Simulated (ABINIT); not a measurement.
# Excitons of GaP (P6_3mc): kernels and approximations, part 3 of 3

Wanted: excitons and ε₂ of GaP (P6_3mc), with cost.

ABINIT 10.8.3; LDA and many-body steps on it, plane waves. Known limits of the many-body steps: not at the basis limit; no spin-orbit coupling; coarse k mesh; bindings not settled in the k mesh.

So far. Step 11 (Empty states on the mesh, 6×6×4 mesh, 42 bands): On this mesh the gap is 1.423 eV.

### Step 13. Two recursion steps

Level of this step: Bethe-Salpeter equation on LDA with a scissors shift, plane waves, norm-conserving pseudopotentials (ABINIT).

Contents of run.abi:

```
acell 3*1.0 Angstrom
rprim 
  3.841718884622 -0.000000000005 0.000000000000
  -1.920859442307 3.327026148284 0.000000000000
  0.000000000000 0.000000000000 6.332932730000
ntypat 2
znucl 31 15
natom 4
typat 1 1 2 2
xred 
  0.666666666667 0.333333333333 0.500054490000
  0.333333333333 0.666666666667 0.000054490000
  0.666666666667 0.333333333333 0.873945510000
  0.333333333333 0.666666666667 0.373945510000
pp_dirpath "pseudos"
pseudos "Ga.upf, P.upf"
ecut 45
ngkpt 3 3 2
nshiftk 1
shiftk 0 0 0
kptopt 1
chksymbreak 0
istwfk *1
occopt 1
irdwfk 1
optdriver 99
bs_calctype 1
mbpt_sciss 1.014 eV
bs_loband 22
nband 28
bs_exchange_term 1
bs_coulomb_term 11
bs_coupling 0
bs_algorithm 2
bs_freq_mesh 0 5 0.05 eV
zcut 0.15 eV
ecuteps 4
ecutwfn 22.5
inclvkb 2
irdscr 1
bs_haydock_niter 2
indata_prefix "in"
outdata_prefix "out"
tmpdata_prefix "tmp"
```

Started as:

```console
OMP_NUM_THREADS=1 mpirun -n 4 abinit run.abi > log
```

Numbers of over 12 decimals in the logs are rounded to 6 here.

Output:

```text
.Version 10.8.3 of ABINIT. v10.8.2 released Aug 2026.

 Symmetries : space group P6_3 m c (#186); Bravais hP (primitive hexag.)
[... echo of the input left out ...]
== DATASET  1 ==================================================================
-   mpi_nproc: 4, omp_nthreads: 1 (-1 if OMP is not activated)

--- !DatasetInfo
iteration_state: {dtset: 1, }
dimensions: {natom: 4, nkpt: 6, mband: 28, nsppol: 1, nspinor: 1, nspden: 1, mpw: 2814, }
cutoff_energies: {ecut:  22.5, pawecutdg:  -1.0, }
electrons: {nelect:   5.20000000E+01, charge:   0.00000000E+00, occopt:   1.00000000E+00, tsmear:   1.00000000E-02, }

 Exciton: Calculation of dielectric properties by solving the Bethe-Salpeter equation
 in frequency domain and reciprocal space on a transitions basis set.
 Based on a program developed by L. Reining, V. Olevano, F. Sottile,
 S. Albrecht, and G. Onida. Incorporated in ABINIT by M. Giantomassi.

.Using double precision arithmetic ; gwpc =  8

[... cell and pseudopotentials left out ...]
--------------------------------------------------------------------------------

 ==== K-mesh for the wavefunctions ====
 Number of points in the irreducible wedge :     6
[... list of points left out ...]
 Together with 12 symmetry operations and time-reversal symmetry
 yields    18 points in the full Brillouin Zone.

 ==== Q-mesh for the screening function ====
 Number of points in the irreducible wedge :     6
[... list of points left out ...]
 Together with 12 symmetry operations and time-reversal symmetry
 yields    18 points in the full Brillouin Zone.

 vcoul_init : cutoff-mode = AUXILIARY_FUNCTION
 q-points for optical limit:   1
     1)      0.000010    0.000020    0.000030
 setmesh: FFT mesh size selected  =    20x   20x   40
[...]
q = (  1.000634  0.000000  0.000000) [r.l.u.]
 q = (  0.000000  1.000634  0.000000) [r.l.u.]
 q = (  0.000000  0.000000  1.904688) [r.l.u.]
 q = (  1.155433 -0.577716  0.000000) [r.l.u.]
 q = ( -0.000000  1.000634  0.000000) [r.l.u.]
 q = (  0.000000  0.000000  1.904688) [r.l.u.]
 Number of electrons calculated from density =   51.3717; Expected =   52.0000
 average of density, n =  0.094046
 r_s =    1.3641
 omega_plasma =   29.5819 [eV]

. Writing resonant excitonic Hamiltonian on file out_BSR; file size=   0.00 [Gb].
 Writing KS-RPA macroscopic dielectric function without local fields to file: out_RPA_NLF_MDF
 Writing GW-RPA macroscopic dielectric function without local fields to file: out_GW_NLF_MDF
 WARNING: Haydock algorithm did not converge within   2.00E-02 after 2 iterations.
 WARNING: Haydock algorithm did not converge within   2.00E-02 after 2 iterations.
 WARNING: Haydock algorithm did not converge within   2.00E-02 after 2 iterations.
 WARNING: Haydock algorithm did not converge within   2.00E-02 after 2 iterations.
 WARNING: Haydock algorithm did not converge within   2.00E-02 after 2 iterations.
 WARNING: Haydock algorithm did not converge within   2.00E-02 after 2 iterations.
 Writing EXC Macroscopic dielectric function to file: out_EXC_MDF

 Macroscopic dielectric function:
 omega [eV] <KS_RPA_nlf>  <GW_RPA_nlf>  <BSE>
   0.0000  19.4795   0.0000  14.3289   0.0000  12.2202   0.0000
   0.0500  19.4878   0.0509  14.3314   0.0155  12.2171  -0.0204
   0.1000  19.5126   0.1022  14.3391   0.0310  12.2078  -0.0415
[...]
0.4000  20.0310   0.4451  14.4951   0.1279  11.9919  -0.2245
   0.4500  20.1857   0.5136  14.5402   0.1452  11.9194  -0.2757

== END DATASET(S) ==============================================================
================================================================================

 -outvars: echo values of variables after computation  --------
           etotal      0.0000000000E+00
            nband          28
             nkpt           6
          spgroup         186
 [... the other variables as echoed above ...]

 Calculation completed.
```

It took 5.2 s on 4 MPI ranks of Intel Xeon Platinum 8488C (Sapphire Rapids), shared host; peak memory 0.44 GiB; 20 s of CPU time.

The run ended normally, though the input holds a fault or crude settings.

The fault put into this input: two recursion steps.

### Step 14. The runs together

Times are wall times on 4 MPI ranks of Intel Xeon Platinum 8488C (Sapphire Rapids), shared host, good to a factor of about two.

| run | mesh | transitions | broadening (eV) | direct gap (eV) | lowest state (eV) | binding (eV) | mesh cell's term (eV) | tallest peak (eV) | height | time |
| --- | --- | --- | --- | --- | --- | --- | --- | --- | --- | --- |
| excitons | 3×3×2 | 864 | 0.15 | 2.203 | 2.052 | 0.151 | 0.167 | 4.45 | 66.8 | 31 s |
| triplet (no exchange term) | 3×3×2 | 450 | 0.15 | 2.203 | 2.022 | 0.181 | 0.167 | - | - | 13 s |
| beyond Tamm-Dancoff | 3×3×2 | 450 | 0.15 | 2.203 | 2.050 | 0.153 | 0.167 | 4.45 | 63.7 | 20 s |
| model screening | 3×3×2 | 864 | 0.15 | 2.203 | - | - | 0.167 | 4.55 | 63.4 | 31 s |
| denser, shifted k mesh (6×6×4) | 6×6×4 | 6912 | 0.15 | 2.502 | - | - | 0.084 | 4.65 | 28.6 | 16 min |
| denser, shifted k mesh (6×6×4) | 6×6×4 | 6912 | 0.15 | 2.502 | - | - | 0.084 | 4.65 | 28.6 | 15 min |

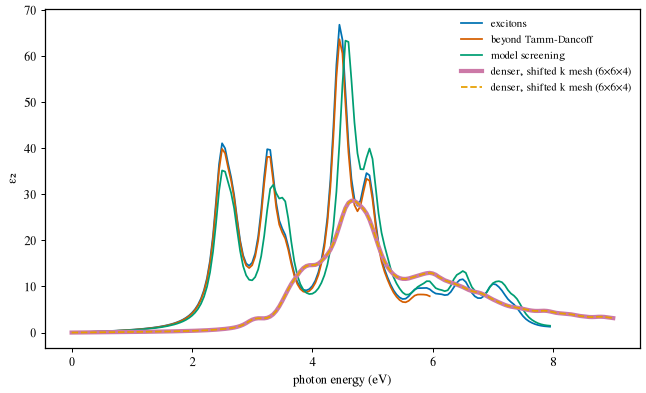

The spectra of the runs.

### Step 15. Outcome

| Item | Value |
| --- | --- |
| excitons | lowest state 2.052 eV (not settled in the k mesh) |
| triplet (no exchange term) | lowest state 2.022 eV (not settled in the k mesh) |
| beyond Tamm-Dancoff | lowest state 2.050 eV (not settled in the k mesh) |
| model screening | tallest peak 4.5 eV |
| denser, shifted k mesh (6×6×4) | tallest peak 4.7 eV |
| denser, shifted k mesh (6×6×4) | tallest peak 4.7 eV |

What this shows: On the 3×3×2 mesh the lowest exciton lies at 2.052 eV, 0.151 eV below the direct gap; one cell of the mesh carries a screened Coulomb term of 0.17 eV by a cubic estimate, rough for this lattice, so this binding is not shown settled. That state is dark or weak; the first strong one lies at 2.494 eV. Bindings below are those of the lowest state. Triplet (no exchange term), against «excitons (3×3×2)»: the lowest state moves by −0.030 eV (keys changed: bs_loband, nband, bs_exchange_term and bs_freq_mesh). Triplets are dark. Beyond Tamm-Dancoff, against «excitons (3×3×2)»: the lowest state stays within 0.01 eV (keys changed: bs_loband, nband, bs_coupling and bs_freq_mesh). Model screening, against «excitons (3×3×2)»: the tallest peak goes from 4.45 eV to 4.55 eV (keys changed: bs_coulomb_term, bs_algorithm, irdscr, mdf_epsinf, irdden, bs_haydock_niter and bs_haydock_tol). Denser, shifted k mesh (6×6×4), against «model screening (3×3×2)»: the tallest peak goes from 4.55 eV to 4.65 eV (keys changed: ngkpt, shiftk, kptopt, bs_freq_mesh and ecuteps). Denser, shifted k mesh (6×6×4), against «denser, shifted k mesh (6×6×4)»: the tallest peak stays. For «beyond Tamm-Dancoff» the program prints the energy to 0.01 eV alone, so further digits and smaller shifts mean nothing. A rigid shift treats all transitions alike. In the G0W0 table the openings from the upper filled bands to the empty bands at the same k run from +1.01 to +1.11 eV (median +1.06), where the shift is +1.01 eV, so peaks stand off by such differences. Lines within a few meV of each other can be one level split by numerical noise, or distinct levels. Screening is static and electronic alone, and only transitions inside the band window count. The 3×3×2 mesh is coarse for this cell, which bears on the long-range parts of exchange and screening. The many-body steps are scalar-relativistic: spin-orbit coupling is not in them.

[Paths, hosts, dates, memory and timing lines, banners, echoed tables and standing remarks are left out of the program output.]

[Logs are printed without paths, hosts, clocks, repeated set-up lines and the standing remarks that a program may print on its own settings, such as how far it seeks lower states.]

[Runs of the session that timed out or met a known fault of the program may be left out.]

[Hosts, paths, dates, database ids (printed as entryN), source tags and the programs' standing remarks are cut or masked in the printed files.]

[G0W0 gaps are taken among the corrected bands and points alone; a level outside them can change the order at an edge.]

[Where the unnamed code stands beside ABINIT at settings called matched, ABINIT's density can come from a denser mesh and the files from another edition; pairs whose starting gaps differed by over 0.03 eV were left out, so agreement reads better than it is.]
